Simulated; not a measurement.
# MoS2: a S vacancy, part 3 of 3

Aim: put a S vacancy into a supercell of MoS2 (P6_3/mmc host), relax it, and see where its spin, its levels and any extra charge sit.

DFT PBE, scalar-relativistic, plane waves, PAW. The steps go on from the part before.

### 5 Energy-resolved densities of the defect cell

input.yaml

```yaml
crystal:
  lattice:
    - [9.507, 0.0, 0.0]
    - [-4.7535, 8.233304, 0.0]
    - [0.0, 0.0, 12.324]
  atoms:
    - { symbol: Mo, position: [0.1113659658, 0.2226904315, 0.250408966] }
    - { symbol: Mo, position: [0.1113186649, 0.5558828723, 0.2509091874] }
    - { symbol: Mo, position: [0.1113313551, 0.8894166246, 0.2509275662] }
    - { symbol: Mo, position: [0.4446251069, 0.222691631, 0.2509282025] }
    - { symbol: Mo, position: [0.44462424, 0.5558752701, 0.2509217126] }
    - { symbol: Mo, position: [0.4447098639, 0.8893178754, 0.2511238523] }
    - { symbol: Mo, position: [0.7781660886, 0.2227125519, 0.2509012179] }
    - { symbol: Mo, position: [0.7780368357, 0.5559994934, 0.2510767916] }
    - { symbol: Mo, position: [0.7781692875, 0.8894281749, 0.2509155102] }
    - { symbol: Mo, position: [0.2198679308, 0.1141091359, 0.7514103369] }
    - { symbol: Mo, position: [0.2198917369, 0.4396707903, 0.7512961487] }
    - { symbol: Mo, position: [0.2225143202, 0.7782484854, 0.7471877411] }
    - { symbol: Mo, position: [0.5557867494, 0.1115284906, 0.7471786981] }
    - { symbol: Mo, position: [0.552687625, 0.4433647592, 0.7496948705] }
    - { symbol: Mo, position: [0.5557822334, 0.7782858631, 0.7471294554] }
    - { symbol: Mo, position: [0.8943533637, 0.1141572369, 0.7512978539] }
    - { symbol: Mo, position: [0.8906313897, 0.4433603257, 0.7496966792] }
    - { symbol: Mo, position: [0.8906184655, 0.7813125057, 0.7496722335] }
    - { symbol: S, position: [0.1105721405, 0.549021669, 0.6228871095] }
    - { symbol: S, position: [0.1106342745, 0.8956256928, 0.6228949862] }
    - { symbol: S, position: [0.4383783841, 0.2233908059, 0.6228999542] }
    - { symbol: S, position: [0.4384920626, 0.5489889307, 0.6228037565] }
    - { symbol: S, position: [0.4446557859, 0.8893871288, 0.6203776179] }
    - { symbol: S, position: [0.7850083124, 0.2234521286, 0.6228775671] }
    - { symbol: S, position: [0.7779743941, 0.5559972834, 0.6243527497] }
    - { symbol: S, position: [0.7850427336, 0.8956055226, 0.6228234361] }
    - { symbol: S, position: [0.2225547959, 0.1114869631, 0.124028782] }
    - { symbol: S, position: [0.2225683258, 0.4450546423, 0.1240160717] }
    - { symbol: S, position: [0.2225483036, 0.7782660199, 0.1243450899] }
    - { symbol: S, position: [0.5557739114, 0.1114731115, 0.124338376] }
    - { symbol: S, position: [0.5559580079, 0.4449505456, 0.1242498909] }
    - { symbol: S, position: [0.5557911623, 0.7782501375, 0.1243469713] }
    - { symbol: S, position: [0.8890117446, 0.1114858648, 0.1240125465] }
    - { symbol: S, position: [0.8890671981, 0.4449779564, 0.1242206187] }
    - { symbol: S, position: [0.8890772142, 0.778076538, 0.1242422462] }
    - { symbol: S, position: [0.1113030678, 0.2226527869, 0.8778507484] }
    - { symbol: S, position: [0.1143524156, 0.5565788297, 0.8757579624] }
    - { symbol: S, position: [0.1142998513, 0.8916144182, 0.8758282063] }
    - { symbol: S, position: [0.4423890138, 0.2196688032, 0.8758472535] }
    - { symbol: S, position: [0.4423215788, 0.5566787342, 0.875759038] }
    - { symbol: S, position: [0.4447193907, 0.8893237621, 0.8728647164] }
    - { symbol: S, position: [0.7774338596, 0.2196583852, 0.8757696502] }
    - { symbol: S, position: [0.7779999173, 0.5560241252, 0.8751218735] }
    - { symbol: S, position: [0.7773873069, 0.8917321198, 0.8757713329] }
    - { symbol: S, position: [0.2220887184, 0.1119390186, 0.3774561563] }
    - { symbol: S, position: [0.2220937803, 0.4441484193, 0.3774378347] }
    - { symbol: S, position: [0.2222480583, 0.7780947679, 0.377600926] }
    - { symbol: S, position: [0.555955845, 0.1117779112, 0.3775960625] }
    - { symbol: S, position: [0.5555993037, 0.4447791497, 0.3775782513] }
    - { symbol: S, position: [0.5559447072, 0.7781120723, 0.3776084776] }
    - { symbol: S, position: [0.889905277, 0.1119476269, 0.3774311316] }
    - { symbol: S, position: [0.889251337, 0.4447719018, 0.3775795144] }
    - { symbol: S, position: [0.88924469, 0.7784445986, 0.3775820534] }
magnetization:
  spin_polarized: true
basis:
  ecutwfc: 420
  fft_grid_basis: typed
kpoints:
  mp_grid: { grid: [3, 3, 1] }
hamiltonian:
  xc: pbe
  pseudopotentials: { kind: paw }
scf:
  occupations: { method: gaussian, width: 0.05 }
  n_extra_bands: 19
output:
  forces: true
  stress: false
  eigenvalues: true
  bader: false
  write_density: false
  volumetric_format: npy
  populations: true
  band_densities:
    - { e_range: [-0.82, -0.21] }
    - { e_range: [0.22, 0.83] }
    - { e_range: [0.2, 0.53] }
  dos:
    e_range: [-30, 8]
    de: 0.02
    method: { smearing: { sigma: 0.03, scheme: gaussian } }
    projected: { site_lists: { Mo: [Mo], S: [S] } }
checkpoint:
  read: start.run
  write: ck
  compress: false
  write_wavefunctions: false
  write_every: 100000
```

Run with:

```console
> dft run input.yaml --threads 8 --pin off --max-ram 16384MiB --backend cpu --events-out ev --progress --plain --runs-dir out
```

The log of the run, cut to the lines that bear on the results:

```text
Warning: checkpoint.read: spin seed differs: saved 550f2ab867e5…, current bb842403ecc0…; the loaded state replaces the seed-built initial guess (but the starting_ns of a DFT+U solve that opens without the state's occupation matrices), so the run may converge into the producing seed's [...]
Warning: RAYON_NUM_THREADS=8 ignored (pool sized by the plan → 8); use --threads N
scf.n_extra_bands = 19 over 231 filled bands (N_el = 462.0): the run solves 250 bands
[...]
Pseudopotentials: kind: paw
Pseudopotential: Mo, paw, valence charge 14, recommended cutoff 420 eV (normal), Mo.paw
[...]
    45      S      6.0605     0.0000
    46      S      6.0611    -0.0000
    47      S      6.0611    -0.0000
    48      S      6.0582    -0.0000
    49      S      6.0612    -0.0000
    50      S      6.0605     0.0000
    51      S      6.0582     0.0000
    52      S      6.0582     0.0000
  spilling = 0.007724 (of n_electrons = 462.000000)
--- Band densities, each state counted as filled ---
  window                                       electrons  max residual (eV)  cut levels
  e_range: [-0.82, -0.21]            0.888889 + 0.888889             2.4e-6           0
  e_range: [0.22, 0.83]              2.888889 + 2.888889             1.6e-6           0
  e_range: [0.2, 0.53]               2.000000 + 2.000000             1.6e-6           0
```

Run time: 5.2 min. Hardware: 8 threads of Intel Xeon Platinum 8488C (Sapphire Rapids), shared host; peak memory 9.6 GiB.

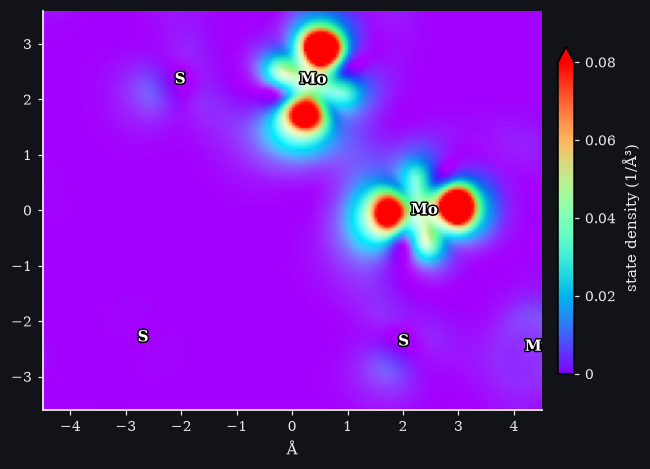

Density of the Kohn–Sham states between +0.20 and +0.53 eV from the Fermi level, scaled to one electron: a map on a plane through the defect site (centre) and two of its neighbours.

Describe this state.

- The state is localised: about 70 % lies on the atoms within 3.2 Å of the site, which are 20 % of all atoms; mostly on three Mo atoms 2.4 Å from the site (55 % together).
- Its character is Mo 4d (70 %) and S 3p (25 %).
- The window holds 4 spin-orbitals, empty.
- The perfect supercell's gap is 1.0 eV at this level.

### 6 Charge state +1 at the neutral geometry

A uniform background compensates the charge; no finite-size correction is applied.

input.yaml: that of step 5 with these lines changed.

```diff
@@ -15,4 +15,4 @@
     - { symbol: Mo, position: [0.7781692875, 0.8894281749, 0.2509155102] }
-    - { symbol: Mo, position: [0.2198679308, 0.1141091359, 0.7514103369] }
-    - { symbol: Mo, position: [0.2198917369, 0.4396707903, 0.7512961487] }
+    - { symbol: Mo, position: [0.2198679308, 0.1141091359, 0.7514103369], spin: 0.2 }
+    - { symbol: Mo, position: [0.2198917369, 0.4396707903, 0.7512961487], spin: 0.2 }
     - { symbol: Mo, position: [0.2225143202, 0.7782484854, 0.7471877411] }
@@ -21,13 +21,13 @@
     - { symbol: Mo, position: [0.5557822334, 0.7782858631, 0.7471294554] }
-    - { symbol: Mo, position: [0.8943533637, 0.1141572369, 0.7512978539] }
+    - { symbol: Mo, position: [0.8943533637, 0.1141572369, 0.7512978539], spin: 0.2 }
     - { symbol: Mo, position: [0.8906313897, 0.4433603257, 0.7496966792] }
     - { symbol: Mo, position: [0.8906184655, 0.7813125057, 0.7496722335] }
-    - { symbol: S, position: [0.1105721405, 0.549021669, 0.6228871095] }
-    - { symbol: S, position: [0.1106342745, 0.8956256928, 0.6228949862] }
-    - { symbol: S, position: [0.4383783841, 0.2233908059, 0.6228999542] }
-    - { symbol: S, position: [0.4384920626, 0.5489889307, 0.6228037565] }
+    - { symbol: S, position: [0.1105721405, 0.549021669, 0.6228871095], spin: 0.2 }
+    - { symbol: S, position: [0.1106342745, 0.8956256928, 0.6228949862], spin: 0.2 }
+    - { symbol: S, position: [0.4383783841, 0.2233908059, 0.6228999542], spin: 0.2 }
+    - { symbol: S, position: [0.4384920626, 0.5489889307, 0.6228037565], spin: 0.2 }
     - { symbol: S, position: [0.4446557859, 0.8893871288, 0.6203776179] }
-    - { symbol: S, position: [0.7850083124, 0.2234521286, 0.6228775671] }
+    - { symbol: S, position: [0.7850083124, 0.2234521286, 0.6228775671], spin: 0.2 }
     - { symbol: S, position: [0.7779743941, 0.5559972834, 0.6243527497] }
-    - { symbol: S, position: [0.7850427336, 0.8956055226, 0.6228234361] }
+    - { symbol: S, position: [0.7850427336, 0.8956055226, 0.6228234361], spin: 0.2 }
     - { symbol: S, position: [0.2225547959, 0.1114869631, 0.124028782] }
@@ -41,3 +41,3 @@
     - { symbol: S, position: [0.8890772142, 0.778076538, 0.1242422462] }
-    - { symbol: S, position: [0.1113030678, 0.2226527869, 0.8778507484] }
+    - { symbol: S, position: [0.1113030678, 0.2226527869, 0.8778507484], spin: 0.2 }
     - { symbol: S, position: [0.1143524156, 0.5565788297, 0.8757579624] }
@@ -61,2 +61,3 @@
   spin_polarized: true
+total_charge: 1
 basis:
@@ -71,3 +72,2 @@
   occupations: { method: gaussian, width: 0.05 }
-  n_extra_bands: 19
 output:
@@ -76,20 +76,5 @@
   eigenvalues: true
-  bader: false
-  write_density: false
+  bader: true
+  write_density: true
   volumetric_format: npy
   populations: true
-  band_densities:
-    - { e_range: [-0.82, -0.21] }
-    - { e_range: [0.22, 0.83] }
-    - { e_range: [0.2, 0.53] }
-  dos:
-    e_range: [-30, 8]
-    de: 0.02
-    method: { smearing: { sigma: 0.03, scheme: gaussian } }
-    projected: { site_lists: { Mo: [Mo], S: [S] } }
-checkpoint:
-  read: start.run
-  write: ck
-  compress: false
-  write_wavefunctions: false
-  write_every: 100000
```

Run with:

```console
> dft run input.yaml --threads 8 --pin off --max-ram 16384MiB --backend cpu --events-out ev --progress --plain --runs-dir out
```

The log of the run, cut to the lines that bear on the results:

```text
Warning: RAYON_NUM_THREADS=8 ignored (pool sized by the plan → 8); use --threads N
[...]
[... 4 set-up lines as earlier in the session ...]
[...]
Crystal: 53 atoms, lattice volume = 964.649 Å³
Basis set: ecut = 420 eV, 18809 PW (Γ), exchange–correlation on 128×128×180 points (8 copies of the dense FFT grid, shifted against one another)
[...]
WARN: the starting moments were not kept: the SCF closed with an absolute magnetisation of 3.3e-6 μB, where they sum to 2 μB in size (10 sites). That is at most 0.1 of that sum. Measured as dr2_m measures the in/out step, that magnetisation stands 1.3e-13 eV from none, at or under the [...]
    39      S     -0.5839     0.0010     0.0000
    40      S     -0.5915     0.0011     0.0000
    41      S     -0.5839     0.0010     0.0000
    42      S     -0.6161     0.0009     0.0000
    43      S     -0.5837     0.0010     0.0000
    44      S     -0.6006     0.0010     0.0000
    45      S     -0.6006     0.0010     0.0000
    46      S     -0.6013     0.0010     0.0000
    47      S     -0.6013     0.0010     0.0000
    48      S     -0.5990     0.0010     0.0000
    49      S     -0.6013     0.0010     0.0000
    50      S     -0.6006     0.0010     0.0000
    51      S     -0.5989     0.0010     0.0000
    52      S     -0.5989     0.0010     0.0000
  estimated error of the sums over rays = 3.9e-4 e
```

Run time: 2.5 min. Hardware: 8 threads of Intel Xeon Platinum 8488C (Sapphire Rapids), shared host; peak memory 9.4 GiB.

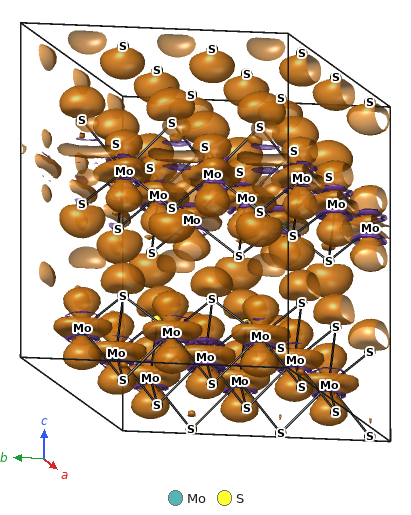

Change of density from the neutral defect, for each electron removed, positive where the hole sits: orange surfaces at +0.002 and purple ones at −0.002 1/Å³, in the supercell (defect at the centre) seen at an oblique angle.

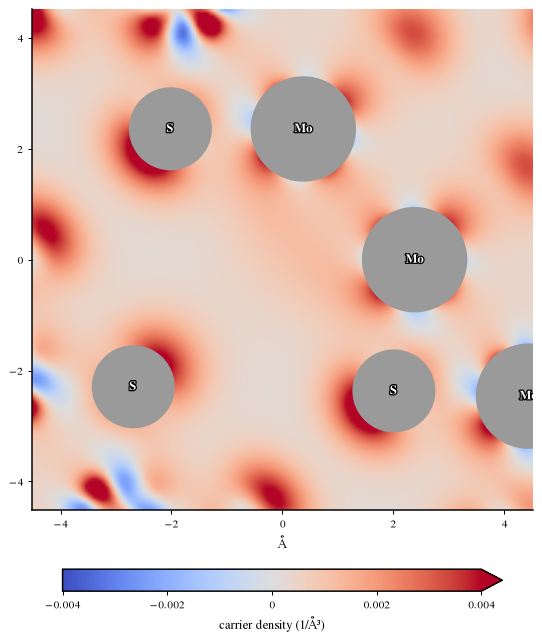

The same field as a map on a plane through the defect site (centre) and two of its neighbours, with grey discs over the atomic cores.

Does the defect hold the charge?

The hole is spread through the supercell, as for a shallow or band-like state: about 20 % lies on the atoms within 3.2 Å of the site, which are 20 % of all atoms. Neither charge state has a moment in this calculation.

### 7 Summary of results

The summary covers parts 1 to 3.

| quantity | value |
| --- | --- |
| gap of the perfect supercell on its mesh | 0.96 eV |
| neutral defect | moment 0.00 μB, largest force 0.02 eV/Å |
| charge +1 | moment 0.00 μB, largest force 0.09 eV/Å |

In words: The state is localised: about 70 % lies on the atoms within 3.2 Å of the site, which are 20 % of all atoms; mostly on three Mo atoms 2.4 Å from the site (55 % together). Its character is Mo 4d (70 %) and S 3p (25 %). The hole is spread through the supercell, as for a shallow or band-like state: about 20 % lies on the atoms within 3.2 Å of the site, which are 20 % of all atoms. Neither charge state has a moment in this calculation. The supercell is small: defect states overlap with their copies. A semilocal functional narrows the host's gap and tends to spread defect states.
